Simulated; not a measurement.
# AlSiH5 (singlet): one geometry, many settings at distance Al1–H4 along a hydrogen transfer = 1.586 Å

Aim: run AlSiH5 (singlet) at one geometry under a spread of methods and options, and see what each costs and gives.

Computed with an electronic-structure code, Gaussian basis. Level: the settings change from run to run.

6 further runs of the same task are left out: 5 that didn't finish, 1 set aside as unsound or not needed.

## (1) What is computed

The geometry derives from fragments relaxed apart (PBE0/def2-TZVP) and kept rigid, so it is no stationary point. A hydrogen atom is moved between rigid fragments.

7 atoms, charge 0, spin multiplicity 1.

Atoms are counted from 1 here; the program's logs count them from 0.

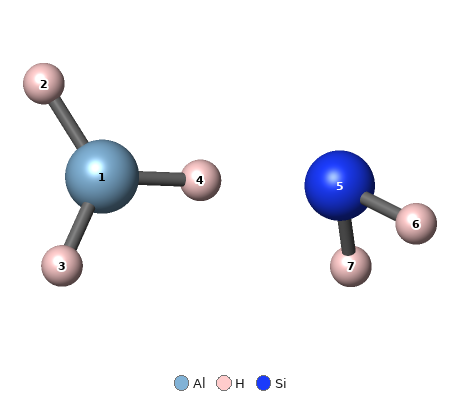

The geometry (aluminium light blue, hydrogen pink, silicon blue); atoms are numbered from 1 in the order of the file.

## (2) CCSDT on UHF/STO-3G

The input, in.yaml:

```yaml
crystal:
  periodic: [false, false, false]
  atoms:
    - {symbol: Al, position_ang: [-1.939092, 0.029322, 0.000000]}
    - {symbol: H, position_ang: [-2.732015, 1.402706, 0.000000]}
    - {symbol: H, position_ang: [-2.732016, -1.344062, 0.000000]}
    - {symbol: H, position_ang: [-0.353244, 0.029322, 0.000000]}
    - {symbol: Si, position_ang: [1.891908, 0.029322, 0.000000]}
    - {symbol: H, position_ang: [2.504089, -0.844962, 1.090012]}
    - {symbol: H, position_ang: [2.504089, -0.844962, -1.090012]}
basis:
  gaussian: {orbitals: STO-3G}
magnetization: {spin_polarized: true, initial_magnetization: 0}
correlation: {method: ccsdt, electrons: outside_noble_gas}
```

Started as:

```
$ dft run in.yaml --threads 1 --pin off --events-out ev --progress --plain --max-ram 2393MiB
```

Log:

```text
Functional definition: HF
  name "HF"
  cite "Fock, Z. Phys. 61, 126 (1930) doi:10.1007/BF01340294"
  parent pbe
  exchange = exact_x
  correlation = 0
374 factors; integrals over basis functions are off by at most 3.0e-8 eV
mean field evaluation 1: about -14349.6059 eV, gradient 9.3e0 eV
mean field evaluation 2: about -14349.6133 eV, gradient 9.2e0 eV
mean field evaluation 4: about -14350.5251 eV, gradient 4.4e-1 eV
mean field evaluation 8: about -14350.5272 eV, gradient 1.1e-6 eV
mean field evaluation 16: about -14350.5303 eV, gradient 3.9e-2 eV
mean field evaluation 32: about -14350.5272 eV, gradient 1.9e-4 eV
mean field evaluation 64: about -14348.1186 eV, gradient 4.5e-2 eV
mean field evaluation 96: about -14348.1169 eV, gradient 2.1e-4 eV
mean field -14350.53092402 eV, -527.3722843184 hartree, gradient 9.1e-6 eV, S^2 0.077532; 5 other end points of the search recorded, 0 dependent functions left out
determinant -14350.53092402 eV, -527.3722843184 hartree, with singles and doubles -14353.47581798 eV, -527.4805071755 hartree
determinant -14348.11690949 eV, -527.2835709209 hartree, with singles and doubles -14351.39990186 eV, -527.4042186653 hartree
determinant -14350.52723904 eV, -527.3721488982 hartree, with singles and doubles -14353.48156543 eV, -527.4807183904 hartree
determinant -14350.53092402 eV, -527.3722843184 hartree, with singles and doubles -14353.48079382 eV, -527.4806900340 hartree
determinant -14350.52723904 eV, -527.3721488982 hartree, with singles and doubles -14353.48125974 eV, -527.4807071563 hartree
10 core orbitals not correlated: weight in the atoms' cores, before any rotation towards them, 0.999 or more for the frozen orbitals, at most 0.001 for the correlated occupied ones
reference -14350.52723904 eV, -527.3721488982 hartree; 6, 6 occupied and 7, 7 virtual orbitals, 374 factors
second order -1.94075662 eV of doubles, -0.00000000 eV of singles
cycle   1  -2.56656196 eV  change   -6.3e-1 eV  update   7.5e-2
cycle   2  -2.96585076 eV  change   -4.0e-1 eV  update   3.3e-2
cycle   3  -2.97773464 eV  change   -1.2e-2 eV  update   7.1e-3
cycle   4  -2.98092594 eV  change   -3.2e-3 eV  update   3.4e-3
cycle   5  -2.98115818 eV  change   -2.3e-4 eV  update   1.4e-3
cycle   6  -2.98056240 eV  change    6.0e-4 eV  update   6.9e-4
cycle   7  -2.98031789 eV  change    2.4e-4 eV  update   2.5e-4
cycle   8  -2.98050501 eV  change   -1.9e-4 eV  update   7.5e-5
cycle   9  -2.98053039 eV  change   -2.5e-5 eV  update   3.3e-5
cycle  10  -2.98051319 eV  change    1.7e-5 eV  update   1.7e-5
cycle  11  -2.98050785 eV  change    5.3e-6 eV  update   8.0e-6
cycle  12  -2.98050545 eV  change    2.4e-6 eV  update   4.0e-6
cycle  13  -2.98050934 eV  change   -3.9e-6 eV  update   1.6e-6
cycle  14  -2.98051036 eV  change   -1.0e-6 eV  update   4.8e-7
Total energy: -14353.50774941 eV, -527.4816806337 hartree
```

Run time: 0.78 s. Hardware: 1 thread of AMD EPYC 9R45, shared host.

From the report: ⟨S²⟩ of the determinant 0.000 (pure singlet: 0.00); correlation -2.9805 eV; T1 0.008; largest double amplitude 0.11.

## (3) HF/6-31G

in.yaml: that of step 2 with these lines changed.

```diff
@@ -11,4 +11,5 @@
 basis:
-  gaussian: {orbitals: STO-3G}
-magnetization: {spin_polarized: true, initial_magnetization: 0}
-correlation: {method: ccsdt, electrons: outside_noble_gas}
+  gaussian: {orbitals: 6-31G}
+magnetization: {spin_polarized: false}
+hamiltonian: {xc: hf}
+output: {forces: true, orbitals: {seedname: orbitals}}
```

Launched as before.

Log:

```text
Functional definition: HF
  name "HF"
  cite "Fock, Z. Phys. 61, 126 (1930) doi:10.1007/BF01340294"
  parent pbe
  exchange = exact_x
  correlation = 0
438 factors; integrals over basis functions are off by at most 1.8e-4 eV
mean field evaluation 1: about -14517.9549 eV, gradient 9.2e0 eV
mean field evaluation 2: about -14517.9581 eV, gradient 9.2e0 eV
mean field evaluation 4: about -14518.6304 eV, gradient 4.5e-1 eV
mean field evaluation 8: about -14518.6327 eV, gradient 2.1e-4 eV
mean field -14518.63269069 eV, -533.5499103003 hartree, gradient 8.1e-6 eV, S^2 0.000000; 0 other end points of the search recorded, 0 dependent functions left out
the calculation of the forces begins
reference -14518.63269069 eV, -533.5499103003 hartree; 16, 16 occupied and 20, 20 virtual orbitals, 438 factors
Total energy: -14518.63269069 eV, -533.5499103003 hartree
Atom 0 at    -1.939092     0.029322     0.000000 Å, force    -0.520140    -0.029057    -0.000000 eV/Å
Atom 1 at    -2.732015     1.402706     0.000000 Å, force    -0.004027     0.169530     0.000000 eV/Å
Atom 2 at    -2.732016    -1.344062     0.000000 Å, force    -0.054002    -0.198116    -0.000000 eV/Å
Atom 3 at    -0.353244     0.029322     0.000000 Å, force     0.191536    -0.391364     0.000000 eV/Å
Atom 4 at     1.891908     0.029322     0.000000 Å, force     1.058394     1.210580    -0.000000 eV/Å
Atom 5 at     2.504089    -0.844962     1.090012 Å, force    -0.335881    -0.380786     0.367104 eV/Å
Atom 6 at     2.504089    -0.844962    -1.090012 Å, force    -0.335881    -0.380786    -0.367104 eV/Å
Dipole moment:    -0.303695    -0.123835    -0.000000 e Å
```

Run time: 0.24 s. Hardware: 1 thread of AMD EPYC 9R45, shared host.

## (4) MRCISD+Q(2,2)/STO-3G

in.yaml: that of step 3 with these lines changed.

```diff
@@ -11,5 +11,4 @@
 basis:
-  gaussian: {orbitals: 6-31G}
-magnetization: {spin_polarized: false}
-hamiltonian: {xc: hf}
-output: {forces: true, orbitals: {seedname: orbitals}}
+  gaussian: {orbitals: STO-3G, point_charges: [{charge: -0.50, position_ang: [7.027, -0.234, 0.067]}]}
+correlation: {method: fic_mrcisd_q, electrons: valence, active_space: {window: {electrons: 2, orbitals: 2}}}
+scf: {lower_state_search: off}
```

The command is unchanged.

Log:

```text
Functional definition: HF
  name "HF"
  cite "Fock, Z. Phys. 61, 126 (1930) doi:10.1007/BF01340294"
  parent pbe
  exchange = exact_x
  correlation = 0
these checks for a lower state are left out or cut short: stability, starts, cluster_reference, orbital_swaps, neighbouring_geometries, increment
248 factors; integrals over basis functions are off by at most 2.2e-5 eV
mean field evaluation 1: about -14349.5933 eV, gradient 1.3e1 eV
mean field evaluation 2: about -14349.6077 eV, gradient 1.3e1 eV
mean field evaluation 4: about -14350.5114 eV, gradient 6.2e-1 eV
mean field evaluation 8: about -14350.5134 eV, gradient 1.0e-6 eV
mean field -14350.51339468 eV, -527.3716401270 hartree, gradient 9.5e-7 eV, S^2 0.000000; 0 other end points of the search recorded, 0 dependent functions left out
reference -14350.51339468 eV, -527.3716401270 hartree; 16, 16 occupied and 7, 7 virtual orbitals, 248 factors
state -14350.84083649 eV, -527.3836733915 hartree
contracted CI cycle   1: correlation 0.00000000 eV, 0.0000000000 hartree, residual 9.43e0 eV
contracted CI cycle   2: correlation -2.41186049 eV, -0.0886342382 hartree, residual 1.64e0 eV
contracted CI cycle   3: correlation -2.48729481 eV, -0.0914063983 hartree, residual 4.02e-1 eV
contracted CI cycle   4: correlation -2.49213943 eV, -0.0915844347 hartree, residual 1.23e-1 eV
contracted CI cycle   5: correlation -2.49260466 eV, -0.0916015316 hartree, residual 3.29e-2 eV
contracted CI cycle   6: correlation -2.49263527 eV, -0.0916026565 hartree, residual 9.95e-3 eV
contracted CI cycle   7: correlation -2.49263790 eV, -0.0916027533 hartree, residual 3.37e-3 eV
contracted CI cycle   8: correlation -2.49263818 eV, -0.0916027636 hartree, residual 1.39e-3 eV
state -14350.84083649 eV, -527.3836733915 hartree; corrected -14353.51676799 eV, -527.4820120606 hartree
Total energy: -14353.51676799 eV, -527.4820120606 hartree
Checks for a lower state left out: stability, starts, cluster_reference, orbital_swaps, neighbouring_geometries, increment
```

It took 0.15 s on 1 thread of AMD EPYC 9R45, shared host.

From the report: 4 determinants; active occupations 1.96, 0.04.

## (5) BCCD(T) on UHF/cc-pVDZ

in.yaml: that of step 4 with these lines changed.

```diff
@@ -11,4 +11,4 @@
 basis:
-  gaussian: {orbitals: STO-3G, point_charges: [{charge: -0.50, position_ang: [7.027, -0.234, 0.067]}]}
-correlation: {method: fic_mrcisd_q, electrons: valence, active_space: {window: {electrons: 2, orbitals: 2}}}
-scf: {lower_state_search: off}
+  gaussian: {orbitals: cc-pVDZ, fitting: {mean_field: def2-universal-jkfit}}
+magnetization: {spin_polarized: true, initial_magnetization: 0}
+correlation: {method: bccd_t, electrons: valence}
```

The command is unchanged.

Log:

```text
Functional definition: HF
  name "HF"
  cite "Fock, Z. Phys. 61, 126 (1930) doi:10.1007/BF01340294"
  parent pbe
  exchange = exact_x
  correlation = 0
346 factors; integrals over basis functions are off by at most 4.0e-1 eV
mean field evaluation 1: about -14520.1929 eV, gradient 8.0e0 eV
mean field evaluation 2: about -14521.0093 eV, gradient 2.2e0 eV
mean field evaluation 4: about -14521.0889 eV, gradient 8.5e-2 eV
mean field evaluation 8: about -14521.1132 eV, gradient 3.4e-1 eV
mean field evaluation 16: about -14521.0891 eV, gradient 1.8e-2 eV
mean field evaluation 32: about -14519.8656 eV, gradient 1.7e0 eV
mean field evaluation 64: about -14517.8335 eV, gradient 3.1e-2 eV
mean field evaluation 96: about -14517.8248 eV, gradient 3.2e-1 eV
mean field evaluation 128: about -14517.8336 eV, gradient 6.6e-4 eV
mean field -14521.11750959 eV, -533.6412257103 hartree, gradient 2.0e-6 eV, S^2 0.237314; 6 other end points of the search recorded, 0 dependent functions left out
determinant -14521.11750959 eV, -533.6412257103 hartree, with singles and doubles -14527.09780808 eV, -533.8609976262 hartree
determinant -14519.56710739 eV, -533.5842494805 hartree, with singles and doubles -14525.34496197 eV, -533.7965817200 hartree
determinant -14517.83357343 eV, -533.5205432824 hartree, with singles and doubles -14523.59801282 eV, -533.7323825228 hartree
10 core orbitals not correlated: weight in the atoms' cores, before any rotation towards them, 1.000 or more for the frozen orbitals, at most 0.000 for the correlated occupied ones
reference -14521.11750959 eV, -533.6412257103 hartree; 6, 6 occupied and 45, 45 virtual orbitals, 346 factors
second order -4.49200850 eV of doubles, -0.00000000 eV of singles
cycle   1  -6.01952204 eV  change   -3.9e-2 eV  update   2.3e-2
cycle   2  -5.99821189 eV  change    2.1e-2 eV  update   1.2e-2
cycle   3  -5.99196529 eV  change    6.2e-3 eV  update   8.2e-3
cycle   4  -5.99264716 eV  change   -6.8e-4 eV  update   6.0e-3
cycle   5  -5.99494238 eV  change   -2.3e-3 eV  update   4.3e-3
cycle   6  -5.99520774 eV  change   -2.7e-4 eV  update   2.6e-3
cycle   7  -5.99480643 eV  change    4.0e-4 eV  update   1.1e-3
cycle   8  -5.99487653 eV  change   -7.0e-5 eV  update   3.9e-4
cycle   9  -5.99492734 eV  change   -5.1e-5 eV  update   1.4e-4
cycle  10  -5.99490395 eV  change    2.3e-5 eV  update   6.2e-5
cycle  11  -5.99488876 eV  change    1.5e-5 eV  update   3.7e-5
cycle  12  -5.99488458 eV  change    4.2e-6 eV  update   2.3e-5
cycle  13  -5.99489608 eV  change   -1.2e-5 eV  update   1.2e-5
perturbative correction -0.11792583 eV, -0.0043336943 hartree
Total energy: -14527.23033149 eV, -533.8658677720 hartree
```

It took 2.4 s on 1 thread of AMD EPYC 9R45, shared host.

From the report: ⟨S²⟩ of the determinant 0.237 (pure singlet: 0.00); correlation -6.1128 eV; largest double amplitude 0.08.

## (6) The runs in one table

```tsv
level	correlated	functions	energy (eV)	time
CCSDT on UHF/STO-3G	outside noble gas	23	-14353.5077	0.78 s
HF/6-31G		36	-14518.6327	0.24 s
MRCISD+Q(2,2)/STO-3G (beside a point charge)	valence	23	-14353.5168	0.15 s
BCCD(T) on UHF/cc-pVDZ	valence	61	-14527.2303	2.4 s
```

## (7) Results

| quantity | value |
| --- | --- |
| runs | 4 |
| quickest | MRCISD+Q(2,2)/STO-3G (beside a point charge), 0.15 s |
| slowest | BCCD(T) on UHF/cc-pVDZ, 2.4 s |

In words: Total energies in different bases, with other cores or another treatment of relativity can't be set against each other. BCCD(T) on UHF/cc-pVDZ took 16 times as long as MRCISD+Q(2,2)/STO-3G (beside a point charge); the jobs differ in more than the method.
